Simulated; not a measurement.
# Neighbours in Al₂ZnS₄, shell by shell

Al₂ZnS₄ in the cubic space group Fd3̄m; a = 9.974 Å. The picture shows the structure after relaxing cell and atoms with PBEsol.

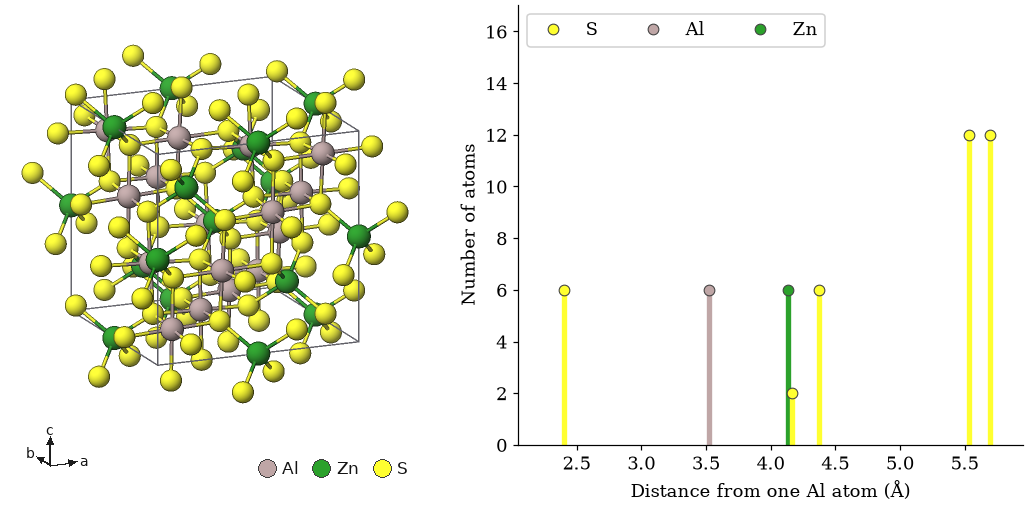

Counting outward from one Al, the atoms come in shells: 6 S at 2.41 Å, 6 Al at 3.53 Å, 6 Zn at 4.14 Å and 2 S at 4.16 Å. These are the distances at which a pair distribution function of the crystal peaks. The nearest other Al atoms lie 3.53 Å away, 1.47 times as far as the first shell.

| distance (Å) | element | atoms |
| --- | --- | --- |
| 2.406 | S | 6 |
| 3.526 | Al | 6 |
| 4.135 | Zn | 6 |
| 4.162 | S | 2 |
| 4.374 | S | 6 |
| 5.537 | S | 12 |
| 5.698 | S | 12 |

Whether Al₂ZnS₄ takes this structure at room conditions isn't tested here.

Cost of the run (cell relaxation, PBEsol, Al2ZnS4, 14 atoms, k-mesh 5×5×5, cutoff 420 eV): 37 s of wall time on 1 thread of Arm Neoverse V1, shared host.
